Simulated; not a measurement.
# CsHg₃: single-point calculation

The run: single-point calculation of CsHg₃ (P6₃/mmc, 8 atoms in the cell). Method and program: DFT r2SCAN, scalar-relativistic, plane waves, PAW, no spin polarisation.

The structure derives from a Materials Project entry. Figures and captions count atoms from 1; the log counts them from 0 in places.

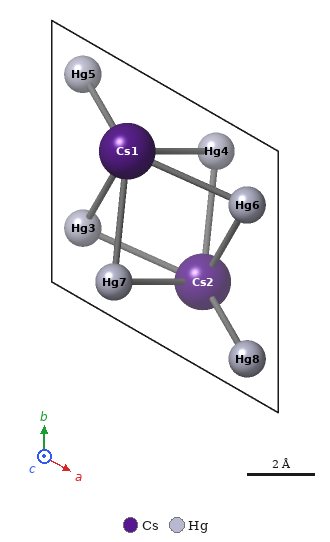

The structure (ball-and-stick view of the cell of the calculation, along the c axis; atoms are numbered from 1 in the order of the input). An atom can appear more than once, as a periodic image.

Results in brief

| quantity | value |
| --- | --- |
| outcome | converged |
| space group (tolerance 0.01 Å) | P6₃/mmc (194) |
| electrons treated | 138 |
| free energy | −94340.7937 eV |
| Fermi energy | 9.012 eV |
| gap on the k-point mesh | none (metallic) |
| pressure | −0.16 GPa |
| largest force (length of the vector) | 0.045 eV/Å |
| hardware | 2 threads of Arm Neoverse N1, 98 GiB of memory available, shared host |
| wall time | 2.1 min (CPU time 3.9 min) |
| peak memory | 1.5 GiB |

Spin–orbit coupling is left out, which matters for Hg.

The input
```yaml
crystal:
  lattice:
    - [7.884225303, 0.0, 0.0]
    - [-3.9421126515, 6.8279394016, 0.0]
    - [0.0, 0.0, 5.52832702]
  atoms:
    - { symbol: Cs, position: [0.33333333, 0.66666667, 0.75] }
    - { symbol: Cs, position: [0.66666667, 0.33333333, 0.25] }
    - { symbol: Hg, position: [0.13721427, 0.27442854, 0.25] }
    - { symbol: Hg, position: [0.72557146, 0.86278573, 0.25] }
    - { symbol: Hg, position: [0.13721427, 0.86278573, 0.25] }
    - { symbol: Hg, position: [0.86278573, 0.72557146, 0.75] }
    - { symbol: Hg, position: [0.27442854, 0.13721427, 0.75] }
    - { symbol: Hg, position: [0.86278573, 0.13721427, 0.75] }
basis:
  ecutwfc: 500
  fft_grid_basis: typed
kpoints:
  mp_grid: { grid: [6, 6, 6] }
hamiltonian:
  xc: r2scan
  pseudopotentials: { kind: paw }
scf:
  occupations: { method: gaussian, width: 0.05 }
output:
  forces: true
  stress: true
  eigenvalues: true
  bader: true
  write_density: true
  volumetric_format: npy
```

Launch command:
```bash
dft run input.yaml --threads 2 --pin off --max-ram 4096MiB --backend cpu --events-out ev --progress --plain --runs-dir out
```

The program's output
```
Engine: dft, aarch64-unknown-linux-gnu
Pseudopotentials: kind: paw
Pseudopotential: Cs, paw, valence charge 9, recommended cutoff 500 eV (meta_gga), Cs.paw
Pseudopotential: Hg, paw, valence charge 20, recommended cutoff 500 eV (meta_gga), Hg.paw
Functional definition: r2SCAN
  parameter k0 = 0.174
  parameter k1 = 0.065
  parameter a1 = 4.9479
  exchange = r2scan_x(k0 = k0, k1 = k1, a1 = a1)
  correlation = r2scan_c
Crystal: 8 atoms, lattice volume = 297.606 Å³
Basis set: ecut = 500 eV, 7587 PW (Γ), exchange–correlation on 240×240×180 points (64 copies of the dense FFT grid, shifted against one another)
Bands: 83, of which v1, the nominal top of the filled ones, is band 69 counted from 1 (68 counted from 0)
Symmetry: 24 space group operations
Space group: P63/mmc (ITA 194), of the structure as read, at distance tolerance 6.7e-5 Å
k-points: 28 of 216
Non-local potential: Cs, projectors of the file, l = 0: 3, l = 1: 2, l = 2: 2, l = 3: 2
Non-local potential: Hg, projectors of the file, l = 0: 3, l = 1: 2, l = 2: 2, l = 3: 1
PAW form: soft (Blöchl's): semilocal exchange-correlation on the pseudo side does not see the compensation charge
PAW frozen core: Cs, regenerated for the run's functional (the file was generated under x = pbe(κ = 0.804, μ = 0.2195149727645171), c = pbe(β = 0.06672455060314922))
PAW frozen core: Hg, regenerated for the run's functional (the file was generated under x = pbe(κ = 0.804, μ = 0.2195149727645171), c = pbe(β = 0.06672455060314922))
PAW one-centre angular grid: Cs, 302 points (default); XC on 160 Gauss nodes
PAW one-centre angular grid: Hg, 590 points (default); XC on 160 Gauss nodes
Initial density: superposition of atomic densities (neutral atoms: chi_scale 0, normalization atom), corrected by the library's trained network
Initial wavefunctions: pseudopotential atomic-orbital guess
Functional: x = r2scan, c = r2scan; τ floored in thin density (d = 2e-4 eV/Å³)
SCF iter   1: F=—  HF=-94340.807767 eV  |F-HF|=—  |Δ(HF+E_count)|=         —  Δρ=6.25e-3  dr2=1.15e-1  dr2_τ=6.99e-3  ethr=1.77e-3  ⟨swp⟩=6.8  Hψ=8656  notcnv=0  defer=52
preconditioner: auto → LDOS  [insulator: Δε(μ)=0.064 eV  Ē_g=10.243 eV  σ=0.050 eV  W_gap=0.54  n_scr=58 (ndim 8)  ℏωp=20.0 eV  f_vac=0.096  D(μ)=5.49/eV (n_scr^D=26)  ε∞_Penn≈4.8  β→1.0]
SCF iter   2: F=—  HF=-94340.823484 eV  |F-HF|=—  |Δ(HF+E_count)|=   1.57e-2  Δρ=5.72e-3  dr2=9.37e-2  dr2_τ=1.31e-2  ethr=8.33e-5  ⟨swp⟩=2.4  Hψ=4638  notcnv=0  defer=230
SCF iter   3: F=—  HF=-94340.793968 eV  |F-HF|=—  |Δ(HF+E_count)|=   2.95e-2  Δρ=7.08e-4  dr2=1.69e-3  dr2_τ=1.65e-4  ethr=6.79e-5  ⟨swp⟩=2.2  Hψ=3871  notcnv=0  defer=230
SCF iter   4: F=—  HF=-94340.794042 eV  |F-HF|=—  |Δ(HF+E_count)|=   7.42e-5  Δρ=1.89e-4  dr2=2.66e-4  dr2_τ=1.06e-5  ethr=1.23e-6  ⟨swp⟩=2.0  Hψ=4450  notcnv=0  defer=230
SCF iter   5: F=—  HF=-94340.794126 eV  |F-HF|=—  |Δ(HF+E_count)|=   8.37e-5  Δρ=1.27e-4  dr2=7.57e-5  dr2_τ=8.92e-6  ethr=1.93e-7  ⟨swp⟩=2.0  Hψ=3301  notcnv=0  defer=230
SCF iter   6: F=—  HF=-94340.793728 eV  |F-HF|=—  |Δ(HF+E_count)|=   3.98e-4  Δρ=2.58e-5  dr2=4.04e-6  dr2_τ=2.60e-7  ethr=5.48e-8  ⟨swp⟩=2.0  Hψ=3331  notcnv=0  defer=230
SCF iter   7: F=—  HF=-94340.793728 eV  |F-HF|=—  |Δ(HF+E_count)|=   6.03e-7  Δρ=5.10e-6  dr2=2.29e-7  dr2_τ=6.38e-9  ethr=2.93e-9  ⟨swp⟩=2.0  Hψ=3107  notcnv=0  defer=230
SCF iter   8: F=-94340.793728 eV  HF=-94340.793728 eV  |F-HF|=1.24e-9  |Δ(HF+E_count)|=   4.57e-8  Δρ=1.47e-6  dr2=6.11e-9  dr2_τ=1.14e-9  ethr=7.25e-11  ⟨swp⟩=11.5  Hψ=11243  notcnv=0
SCF 1 converged in 8 iterations: F = -94340.793728 eV  dr2 = 6.11e-9
  greatest PAW one-centre occupation: 1.001 electrons in one spin orbital (limit 2), on the Hg atom at site 6 (counted from 0), in its partial waves of l = 0
```

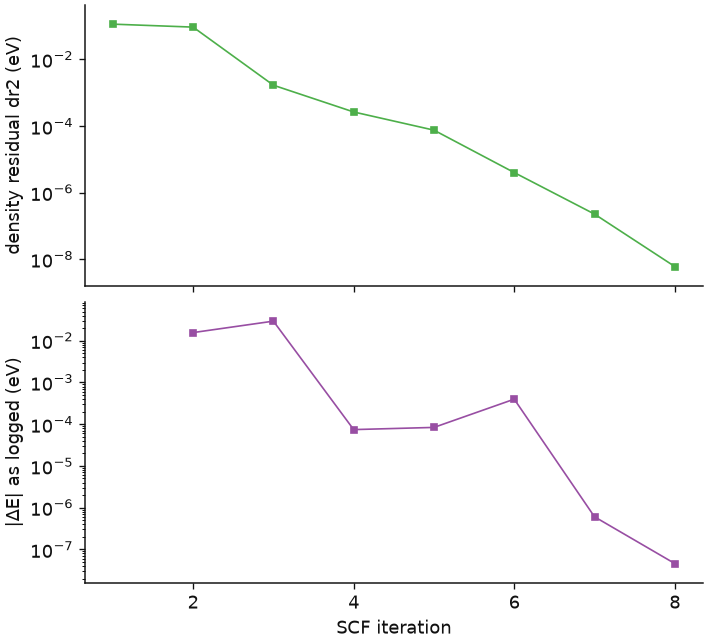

Convergence of the self-consistent field: density residual dr2 and size of the energy change against the SCF iteration. The residual falls at every step.

```
SCF converged after 8 iterations
Free energy (F): -94340.793728 eV
Harris-Foulkes:  -94340.793728 eV  (|F-HF|=1.24e-9)
Internal energy: -94340.786911 eV  (E = F + TS)
E sigma→0 (E₀):  -94340.790319 eV
Entropy (-TS):   -0.006817 eV (-0.852 meV/atom)
Fermi energy:    9.012355 eV
--- Per-component energies (eV) ---
  E_band       = -3248.160824
  E_kinetic    = 3916.802467
  E_local      = -23276.645260  (includes V_loc(G=0)·N_el)
  E_nonlocal   = 500.716437
  E_hartree    = 10155.624340
  E_xc         = -1575.244469
  E_vxc        = -2018.859780  (∫ρ·V_xc dr)
  E_paw        = -70020.866503  (= ΣΔE_a)
  E_vpaw       = -2818.116627  (= ΣTr[D̂ρ^β])
  E_aug_tail   = 0.002332  (compensation charges beyond the density's cutoff)
  E_vtau       = 136.682572  (kinetic-family band-sum trace: ∫τ·v_τ [+ j·A + Jᵃ·Aᵃ] dr)
  E_ewald      = -14040.382447
  E_core_change = -0.793808  (= ΣΔE_core)
  E_smearing   = -0.006817  (= −TS)
  E_closure    = -0.000000  (closes the sum)
  Σ components = -94340.793728   (vs F -94340.793728, Δ=0.00e0)
--- Forces (eV/Å), atoms counted from 1 ---
  atom   1  Cs     0.00000000     0.00000000     0.00000000
  atom   2  Cs    -0.00000000     0.00000000     0.00000000
  atom   3  Hg    -0.00000000    -0.04536062     0.00000000
  atom   4  Hg     0.03928345     0.02268031     0.00000000
  atom   5  Hg    -0.03928345     0.02268031     0.00000000
  atom   6  Hg    -0.00000000     0.04536062     0.00000000
  atom   7  Hg    -0.03928345    -0.02268031     0.00000000
  atom   8  Hg     0.03928345    -0.02268031     0.00000000
  max |Σ_I F_I| component: 1.73e-17 eV/Å
--- Stress (GPa, compression-positive) ---
       -0.150933       0.000000      -0.000000
       -0.000000      -0.150933      -0.000000
       -0.000000      -0.000000      -0.173522
  P = ⅓ Tr σ = -0.1585 GPa (-1.585 kbar)
--- Band table (eV; the first three rows and the last of 28) ---
  k-point 0: bands = ["-108.6945", "-108.6941", "-108.6941", "-108.6941", "-108.6939", "-108.6939", "-56.5283", "-56.5283", "-56.5267", "-56.5267", "-56.5257", "-56.5252", "-56.5229", "-56.5199", "-56.5165", "-56.5133", "-56.5133", "-56.5129", "-56.5129", "-56.5116", "-56.5116", "-56.5036", "-56.5036", "-56.5006", "-14.5672", "-14.5562", "-1.1983", "-1.1983", "-1.1191", "-1.1034", "-1.1034", "-1.0419", "0.8793", "0.9298", "0.9453", "0.9453", "1.0217", "1.0824", "1.0824", "1.1189", "1.1321", "1.1815", "1.1815", "1.2222", "1.3403", "1.3403", "1.5031", "1.5031", "1.6286", "1.6286", "1.6689", "1.6689", "1.6977", "1.7223", "1.7531", "1.7531", "1.7643", "1.7643", "1.8667", "1.9515", "1.9515", "1.9606", "2.1197", "4.4949", "4.4949", "6.2715", "6.6902", "6.6902", "7.8688", "8.7986", "9.8262", "10.8865", "10.8865", "10.9426", "10.9426", "12.0947", "12.0947", "12.2219", "12.2219", "12.7060", "13.2646", "13.2646", "13.4168"]
  k-point 1: bands = ["-108.6945", "-108.6941", "-108.6941", "-108.6941", "-108.6939", "-108.6939", "-56.5285", "-56.5285", "-56.5270", "-56.5270", "-56.5256", "-56.5248", "-56.5233", "-56.5203", "-56.5152", "-56.5133", "-56.5133", "-56.5131", "-56.5131", "-56.5107", "-56.5107", "-56.5039", "-56.5039", "-56.5016", "-14.5659", "-14.5564", "-1.1887", "-1.1887", "-1.1362", "-1.1031", "-1.1031", "-1.0818", "0.8868", "0.9031", "0.9673", "0.9673", "0.9913", "0.9913", "1.0399", "1.1798", "1.1897", "1.1982", "1.1982", "1.2875", "1.3038", "1.3038", "1.6116", "1.6116", "1.6122", "1.6122", "1.6430", "1.6430", "1.7026", "1.7026", "1.7028", "1.7678", "1.7850", "1.7850", "1.8727", "1.9544", "2.0208", "2.0208", "2.0433", "4.6054", "4.6054", "5.5346", "6.5742", "6.5742", "8.1023", "9.0129", "9.7546", "9.7546", "10.6400", "10.9357", "10.9357", "12.2998", "12.2998", "12.9233", "13.4785", "13.4785", "13.5728", "13.5993", "13.5993"]
  k-point 2: bands = ["-108.6944", "-108.6942", "-108.6941", "-108.6941", "-108.6939", "-108.6939", "-56.5287", "-56.5287", "-56.5277", "-56.5277", "-56.5253", "-56.5241", "-56.5238", "-56.5212", "-56.5133", "-56.5133", "-56.5132", "-56.5132", "-56.5120", "-56.5087", "-56.5087", "-56.5048", "-56.5048", "-56.5043", "-14.5627", "-14.5572", "-1.1718", "-1.1629", "-1.1629", "-1.1527", "-1.1094", "-1.1094", "0.8629", "0.9330", "0.9330", "0.9457", "1.0157", "1.0157", "1.0699", "1.1351", "1.1767", "1.1767", "1.1847", "1.1847", "1.3521", "1.4039", "1.5575", "1.5575", "1.5772", "1.5772", "1.6469", "1.7125", "1.7125", "1.7546", "1.7546", "1.8390", "1.8877", "1.8877", "1.8940", "1.9376", "2.0695", "2.0695", "2.2287", "4.2689", "4.9479", "4.9479", "6.1477", "6.1477", "8.6938", "9.2427", "9.2427", "9.3923", "10.0001", "10.0001", "11.8636", "13.1640", "13.1640", "13.5397", "13.9660", "14.0982", "14.0982", "14.1696", "14.1696"]
  k-point 27: bands = ["-108.6943", "-108.6943", "-108.6940", "-108.6940", "-108.6940", "-108.6940", "-56.5284", "-56.5284", "-56.5284", "-56.5284", "-56.5248", "-56.5248", "-56.5226", "-56.5226", "-56.5133", "-56.5133", "-56.5133", "-56.5133", "-56.5080", "-56.5080", "-56.5065", "-56.5065", "-56.5065", "-56.5065", "-14.5592", "-14.5592", "-1.2437", "-1.2437", "-1.1793", "-1.1793", "-1.0966", "-1.0966", "0.9330", "0.9330", "0.9868", "0.9868", "0.9954", "0.9954", "1.1123", "1.1123", "1.1596", "1.1596", "1.1858", "1.1858", "1.5338", "1.5338", "1.5674", "1.5674", "1.5876", "1.5876", "1.6053", "1.6053", "1.7357", "1.7357", "1.7530", "1.7530", "1.8595", "1.8595", "1.9902", "1.9902", "2.0097", "2.0097", "3.2802", "3.2802", "5.2387", "5.2387", "5.3734", "5.3734", "9.4385", "9.4385", "9.5922", "9.5922", "9.9472", "9.9472", "12.0521", "12.0521", "12.6803", "12.6803", "13.4054", "13.4054", "13.9446", "13.9446", "14.1789"]
--- Bader charges: 8 sites ---
  site symbol  charge [e]  shift [e]
     0     Cs      0.7246     0.0000
     1     Cs      0.7246     0.0000
     2     Hg     -0.2415     0.0000
     3     Hg     -0.2415     0.0000
     4     Hg     -0.2415     0.0000
     5     Hg     -0.2415     0.0000
     6     Hg     -0.2415     0.0000
     7     Hg     -0.2415     0.0000
  estimated error of the sums over rays = 1.6e-4 e
```
